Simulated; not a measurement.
# NaCl (Fm-3m):Na_i (8-fold void), thermodynamic levels from a 54-atom cell

Charge states of Na_i (8-fold void) in NaCl (Fm-3m), set against the band edges. Model: a cell of 54 host atoms with 1 Na put in.

Program: an electronic-structure code. Level of theory: place-levels on PBEsol runs: charge-transition levels and formation energies with image-charge correction and potential alignment at the atomic sites; PAW set soft_1. Results are calculated unless marked as measured.

**1. Set-up**

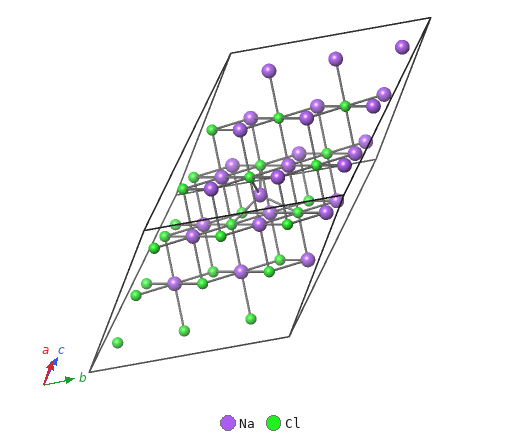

The cell as given, from a free direction (sodium purple, chlorine green). Bonds to atoms that aren't drawn are left out.

The cell holds 55 atoms: 28 Na and 27 Cl. Its edges and angles: a = 11.883 Å, b = 11.883 Å, c = 11.883 Å, α = 60.0°, β = 60.0°, γ = 60.0°. It derives from NaCl (space group Fm-3m). Nearest the centre at fractional (0.250, 0.250, 0.917): Na55 at 0.00 Å, Na25 at 2.43 Å, Cl2 at 2.43 Å, Na19 at 2.43 Å, Na7 at 2.43 Å, Cl12 at 2.43 Å, Cl24 at 2.43 Å, Na29 at 2.43 Å.

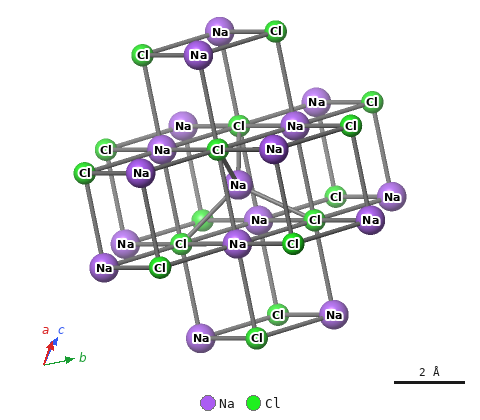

The atoms within 5 Å of the centre.

Known beforehand: the electronic dielectric constant, 2.56, and the static one, 6.02, from a response run on this crystal (DFPT, PBEsol) at that run's own cell.

The cell's shortest repeat is 11.9 Å.

**2. What was run first**

A transition level is the Fermi level at which two charge states cost the same, so each charge needs its own total energy, at its own relaxed structure.

Each atom starts 0.05 Å or so off its site in a random direction: a symmetric start keeps its symmetry, and would miss off-centre moves and Jahn–Teller distortions. Forces are taken at one point at (¼, ¼, ¼). The cell holds 1 electron more than the neutral one, with a uniform background that keeps it neutral on the whole.

The sampling was tested on the host first: at the k-points planned (1x1x1 shifted 0.25 0.25 0.25) its energy lies 0.005 eV an atom from the dense-mesh value, under the bound of 0.02 eV set for this test; that bounds the host's error, not the defect's.

One state's input; the others differ in charge, spin, start and seed, and in occupations where the table says so.

The input, qm1.relax/input.yaml:

```yaml
crystal:
  lattice:
    - [0.0, 8.4028819, 8.4028819]
    - [8.4028819, 0.0, 8.4028819]
    - [8.4028819, 8.4028819, 0.0]
  atoms:
    - { symbol: Na, position: [0.0, 0.0, 0.0] }
    - { symbol: Cl, position: [0.16666667, 0.16666667, 0.16666667] }
    - { symbol: Na, position: [0.0, 0.0, 0.33333333] }
[... 2 atom lines left out ...]
    - { symbol: Cl, position: [0.16666667, 0.16666667, 0.83333333] }
    - { symbol: Na, position: [0.0, 0.33333333, 0.0] }
    - { symbol: Cl, position: [0.16666667, 0.5, 0.16666667] }
    - { symbol: Na, position: [0.0, 0.33333333, 0.33333333] }
[... 2 atom lines left out ...]
    - { symbol: Cl, position: [0.16666667, 0.5, 0.83333333] }
    - { symbol: Na, position: [0.0, 0.66666667, 0.0] }
    - { symbol: Cl, position: [0.16666667, 0.83333333, 0.16666667] }
[... 4 atom lines left out ...]
    - { symbol: Na, position: [0.33333333, 0.0, 0.0] }
    - { symbol: Cl, position: [0.5, 0.16666667, 0.16666667] }
    - { symbol: Na, position: [0.33333333, 0.0, 0.33333333] }
[... 2 atom lines left out ...]
    - { symbol: Cl, position: [0.5, 0.16666667, 0.83333333] }
    - { symbol: Na, position: [0.33333333, 0.33333333, 0.0] }
[... 3 atom lines left out ...]
    - { symbol: Na, position: [0.33333333, 0.33333333, 0.66666667] }
    - { symbol: Cl, position: [0.5, 0.5, 0.83333333] }
[... 1 atom line left out ...]
    - { symbol: Cl, position: [0.5, 0.83333333, 0.16666667] }
[... 4 atom lines left out ...]
    - { symbol: Na, position: [0.66666667, 0.0, 0.0] }
[... 6 atom lines left out ...]
    - { symbol: Cl, position: [0.83333333, 0.5, 0.16666667] }
[... 10 atom lines left out ...]
    - { symbol: Na, position: [0.25, 0.25, 0.916667] }
  host:
    repeats: [3, 3, 3]
    atoms:
      - { symbol: Na, position: [0.0, 0.0, 0.0] }
      - { symbol: Cl, position: [0.5, 0.5, 0.5] }
total_charge: -1
basis:
  ecutwfc: 420
  xc_grid: 2
hamiltonian:
  xc: pbesol
  pseudopotentials: { kind: paw, paw: { folder: soft_1 }, xc_functional: pbe }
kpoints:
  mp_grid: { grid: [1, 1, 1], shift: [0.25, 0.25, 0.25] }
scf:
  occupations: { method: fixed }
  max_iter: 80
output:
  forces: true
  charged_corrections:
    epsilon: 2.56
    static_epsilon: 6.02
    defect_position: [0.25, 0.25, 0.916667]
relax:
  f_tol: 0.02
  max_steps: 80
  random_displacement: { amplitude: 0.05, seed: 8462 }
checkpoint:
  write: "../qm1.relax.run"
  compress: false
  write_wavefunctions: true
  write_every: 100000
```

On the command line:

```sh
$ dft run input.yaml --threads 4 --pin off --max-ram 7536MiB --backend cpu --events-out ev --progress --plain --runs-dir out
```

Defect states can disperse in a cell of this size, so the energy is taken again at a 2×2×2 shifted mesh, on the relaxed structure.

The run of this state that the levels use, under PBEsol:

The input, qm1.point/input.yaml:

```yaml
crystal:
  checkpoint: "../qm1.relax.run"
  host: checkpoint
total_charge: -1
basis:
  ecutwfc: 420
  xc_grid: 2
hamiltonian:
  xc: pbesol
  pseudopotentials: { kind: paw, paw: { folder: soft_1 }, xc_functional: pbe }
kpoints:
  mp_grid: { grid: [2, 2, 2], shift: [0.5, 0.5, 0.5] }
scf:
  occupations: { method: fermi_dirac, width: 0.01 }
  max_iter: 80
output:
  forces: true
  eigenvalues: true
  charged_corrections:
    epsilon: 2.56
    static_epsilon: 6.02
    defect_position: [0.25, 0.25, 0.916667]
  eigenstates: { localisation: true }
  populations: true
  band_densities: [{ bands: [v1, v1] }, { bands: [c1, c1] }]
  write_density: true
  write_potential: true
  volumetric_format: npy
  elf: true
checkpoint:
  read: "../qm1.relax.run"
  write: "../qm1.point.run"
  compress: false
  write_wavefunctions: false
  write_every: 100000
```

Relaxations under PBEsol at one point at (¼, ¼, ¼); times on 4 threads of Arm Neoverse V2, shared host:

```csv
charge,moment (μB),occupations,outcome,steps,largest displacement against the far atoms (Å),time
−1,0,fixed,converged,5,0.43,51 s
0,1,fixed,converged,5,0.43,1.7 min
+1,0,fixed,converged,5,0.43,51 s
```

Single points under PBEsol at a 2×2×2 shifted mesh; times on 4 threads of Arm Neoverse V2, shared host:

```csv
charge,moment (μB),occupations,outcome,time
−1,0,fermi-dirac,converged,80 s
0,1,fermi-dirac,converged,2.5 min
+1,0,fermi-dirac,converged,70 s
```

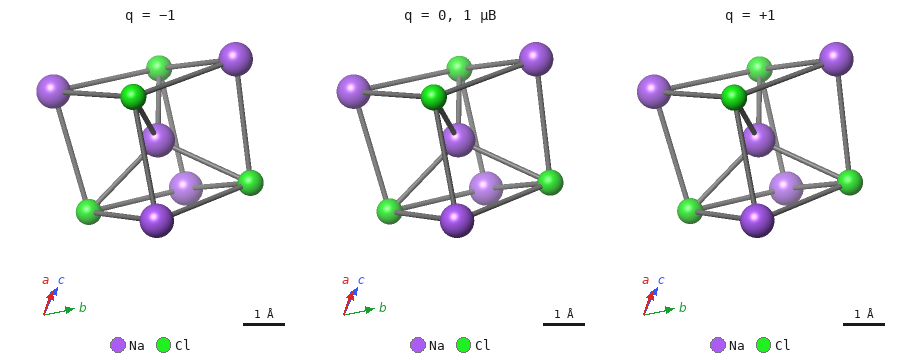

The structures near the centre after relaxation with PBEsol, by charge.

Distances (Å) from Na55 to the nearest atoms after relaxation with PBEsol:

```csv
charge,moment (μB),1.,2.,3.,4.,5.,6.
−1,0,Cl 2.53,Cl 2.53,Cl 2.53,Cl 2.53,Na 2.85,Na 2.85
0,1,Cl 2.51,Cl 2.51,Cl 2.51,Cl 2.51,Na 2.85,Na 2.85
+1,0,Cl 2.50,Cl 2.50,Cl 2.50,Cl 2.50,Na 2.85,Na 2.85
```

**3. Placing the levels, PBEsol**

A charged cell interacts with its images and the background, and its potential has another zero than the host's. place-levels removes the first by a point-charge model, screened by the static dielectric constant since the ions have relaxed around the charge, and the second by comparing potentials at atoms far from the defect.

The host is a run of the defect-free crystal in the same cutoffs, grids and k-points, so that basis and sampling errors cancel in part in the differences. Its band edges come from a run of the primitive cell that searches the zone for them. Chemical potentials are energies per atom of Na (bcc), run with the same functional and cutoff.

The input, levels.point.yaml:

```yaml
host:
  run: host.point.run
  levels_from: { run: edges.point.run }
states: [qm1.point.run, q0_M1.point.run, qp1.point.run]
geometry_from:
  qm1.point.run: qm1.relax.run
  q0_M1.point.run: q0_M1.relax.run
  qp1.point.run: qp1.relax.run
chemical_potentials:
  Na:
    energy: -1475.868459
    dataset: <sha256 of the dataset>
epsilon: 2.56
static_epsilon: 6.02
vertical:
  - { from: qm1.point.run, to: qm1.point_neutral.run }
  - { from: qp1.point.run, to: qp1.point_neutral.run }
```

On the command line:

```sh
$ dft place-levels levels.point.yaml -- --threads 4 --pin off --max-ram 7536MiB
```

Numbers of over 12 decimals in the logs are rounded to 6 here.

Output:

```text
[... repeated set-up lines and file paths are left out, and long positions are rounded to six places ...]
(+1/0) 5.051 eV above the valence edge (+5.197 eV without the band-filling correction), in the conduction band
(0/-1) 5.053 eV above the valence edge (+5.693 eV without the band-filling correction), in the conduction band
formation energy of charge +1: -2.440 eV with the Fermi level at the valence edge
formation energy of charge 0: +2.611 eV with the Fermi level at the valence edge
formation energy of charge -1: +7.664 eV with the Fermi level at the valence edge
vertical -1 to 0: no energy, since no alignment is typed
  the change from vertical[0].from (qm1.point.run) to vertical[0].to (qm1.point_neutral.run): by its potential at epsilon 2.56 it stands at 0.275 0.275 0.941, with an rms radius of about 5.5 Å (3.2 3.2 3.2 Å across the planes of the cell's vectors); [...]
vertical +1 to 0: no energy, since no alignment is typed
  the change from vertical[1].from (qp1.point.run) to vertical[1].to (qp1.point_neutral.run): by its potential at epsilon 2.56 it stands at 0.262 0.262 0.929, with an rms radius of about 5.0 Å (2.9 2.9 2.9 Å across the planes of the cell's vectors); [...]
  edges by pbesol of host.levels_from (edges.point.run), its mesh sampled to repeats of 35.65 Å (the valence edge +0.020 eV and the conduction edge -0.243 eV from those of the host's own run), gap 5.013 eV; the host is sampled to repeats of 23.77 Å
  the defect's cells are sampled to repeats of 23.77 Å, like sampling
  charge +1: -70067.2217 eV with its correction of +0.463 eV, at epsilon 6.02, aligned at sites: +0.1368 eV, mean over 22 atomic sites at or beyond 5.94 Å from the defect at [0.2500, 0.2500, 0.9167], with +0.000000 for the charge's moments and without [...]
  charge 0: +0.000 eV for its dipole among its images, +0.000 omitted
  charge -1: -70054.0447 eV with its correction of +0.042 eV, at epsilon 6.02, aligned at sites: +0.2839 eV, mean over 22 atomic sites at or beyond 5.94 Å from the defect at [0.2500, 0.2500, 0.9167], with +0.000000 for the charge's moments and without [...]
  of states[2] (qp1.point.run): it parts from the run at its places by a charge that spreads by about 2.9 Å along one vector (1.7 Å or more is wide), by its potential at epsilon 2.56, taken for that of held ions (one typed too small widens it), where the cell [...]
  of states[1] (q0_M1.point.run): a band-filling correction moves a carrier to the host's band edge, which changes its energy by -0.146 eV; its displacements don't fall off away from the defect: farther atoms stand 0.034 Å off the host's places. [...]
  of states[0] (qm1.point.run): how wide its charge is, is not read beside other atoms or cores, and a band state would take no correction. [...]
  of vertical[0].from (qm1.point.run): its displacements don't fall off away from the defect: farther atoms stand 0.037 Å off the host's places. [...]
  of vertical[0].to (qm1.point_neutral.run): its displacements don't fall off away from the defect: farther atoms stand 0.037 Å off the host's places. [...]
  of vertical[1].from (qp1.point.run): its displacements don't fall off away from the defect: farther atoms stand 0.033 Å off the host's places. [...]
  of vertical[1].to (qp1.point_neutral.run): its displacements don't fall off away from the defect: farther atoms stand 0.033 Å off the host's places. [...]
```

Run time: 0.31 s. Hardware: 4 threads of Arm Neoverse V2, shared host.

Under PBEsol the gap is 5.01 eV, (+1/0) 5.05 (outside the gap) (with band filling), (0/−1) 5.05 (outside the gap) (with band filling) eV.

Levels between the charges placed, in eV above the valence top:

```csv
,gap (eV),(+1/0),(0/−1)
PBEsol,5.01,5.05,5.05
```

Corrections by state:

```csv
charge,moment (μB),image terms and alignment (eV),band filling (eV),ε used,"over the lowest of its charge, as the program ranks them, band filling apart (eV)"
+1,0.0,0.463,-,6.02,0.000
0,1.0,0.000,-0.146,-,0.000
−1,0.0,0.042,-0.787,6.02,0.000
```

The charged structures listed were also run neutral, and place-levels reads from each pair, by the potential or the spins, how wide the charge is by which they differ; that can be the carrier of either run.

```csv
charge,rms radius (Å),spread where it is widest against the cell (Å),wide from (Å),reading
+1,5.0,2.87,1.68,wide
−1,5.5,3.16,1.68,wide
```

The neutral runs of these pairs need not share the spin of the lowest neutral state, and very wide values only mean spread over the cell.

From the program's caveats on the states, each cut to its opening words:

- charge +1: it parts from the run at its places by a charge that spreads by about 2.9 Å along one vector (1.7 Å or more is wide), by its potential at epsilon 2.56, taken [...]
- charge +1: its displacements don't fall off away from the defect: farther atoms stand 0.033 Å off the host's places
- charge 0 (1 μB): a band-filling correction moves a carrier to the host's band edge, which changes its energy by -0.146 eV
- charge 0 (1 μB): its displacements don't fall off away from the defect: farther atoms stand 0.034 Å off the host's places
- charge 0 (1 μB): its moments are held at its close (magnetization.spin_locking), by a field of 0.219 eV a Bohr magneton, and its energy and levels are of the state that this [...]
- charge −1: how wide its charge is, is not read beside other atoms or cores, and a band state would take no correction
- charge −1: a band-filling correction moves a carrier to the host's band edge, which changes its energy by -0.787 eV
- charge −1: its displacements don't fall off away from the defect: farther atoms stand 0.037 Å off the host's places

The host's formation energy from the elements is -1.854 eV per atom; it sets how far the chemical potentials can move.

Limit set by the element alone; other compounds of these elements are not counted. Chemical potentials from the elements' reference states: Cl 0.00 eV, Na -3.71 eV. Formation energies (Cl-rich), with the Fermi level at the valence top and at the conduction bottom (gap 5.01 eV):

```csv
charge,at valence top (eV),at conduction bottom (eV),correction included (eV)
+1,1.27,6.28,0.46
0,6.32,6.32,-0.15
−1,11.37,6.36,-0.74
```

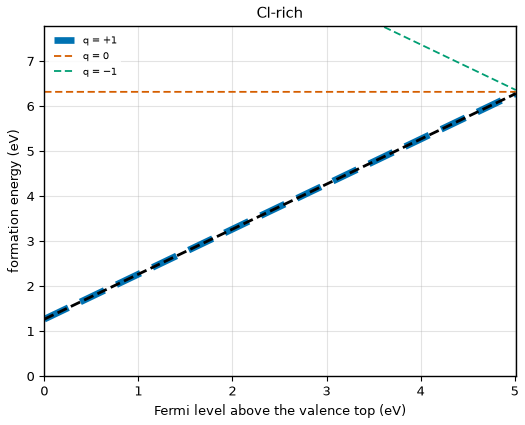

Formation energy against Fermi level; the thick line follows the lowest charge state.

Limit set by the element alone; other compounds of these elements are not counted. Chemical potentials from the elements' reference states: Na 0.00 eV, Cl -3.71 eV. Formation energies (Na-rich), with the Fermi level at the valence top and at the conduction bottom (gap 5.01 eV):

```csv
charge,at valence top (eV),at conduction bottom (eV),correction included (eV)
+1,-2.44,2.57,0.46
0,2.61,2.61,-0.15
−1,7.66,2.65,-0.74
```

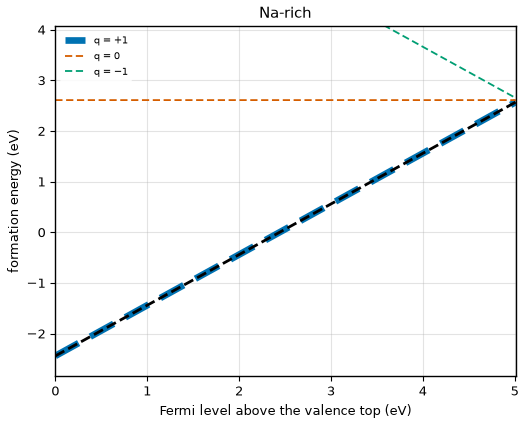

Formation energy against Fermi level; the thick line follows the lowest charge state.

Charge transition levels, in eV, zero at the valence-band top of the host:

```csv
,conduction bottom,valence top
Na_i (8-fold void),5.01,0.00
```

```csv
,level,energy (eV)
Na_i (8-fold void),(+1/0),5.05
Na_i (8-fold void),(0/−1),5.05
```

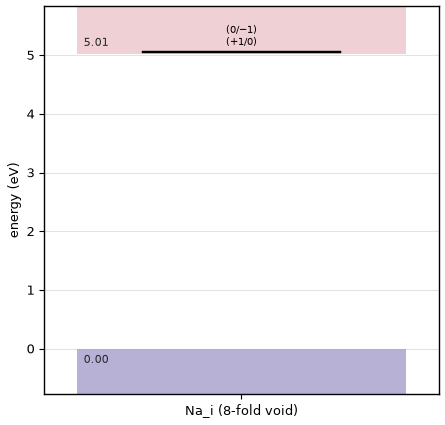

Charge transition levels. Shaded: valence and conduction bands.

(Continued in part 2 of 2.)

[Logs are printed without paths, hosts, clocks, repeated set-up lines and the standing remarks that a program may print on its own settings, such as how far it seeks lower states.]

[Hosts, paths, dates, database ids (printed as entryN), source tags and the programs' standing remarks are cut or masked in the printed files.]

[Where a table of states has a column of steps, it counts the stored structures, which are thinned; the runs took as many ionic steps or more.]

[A defect's name tells the site on which it was built; relaxed atoms can leave that site.]

[For some hosts the program warned that the k-mesh of the response run may be too coarse for force constants and the static dielectric constant; such warnings are not shown here.]
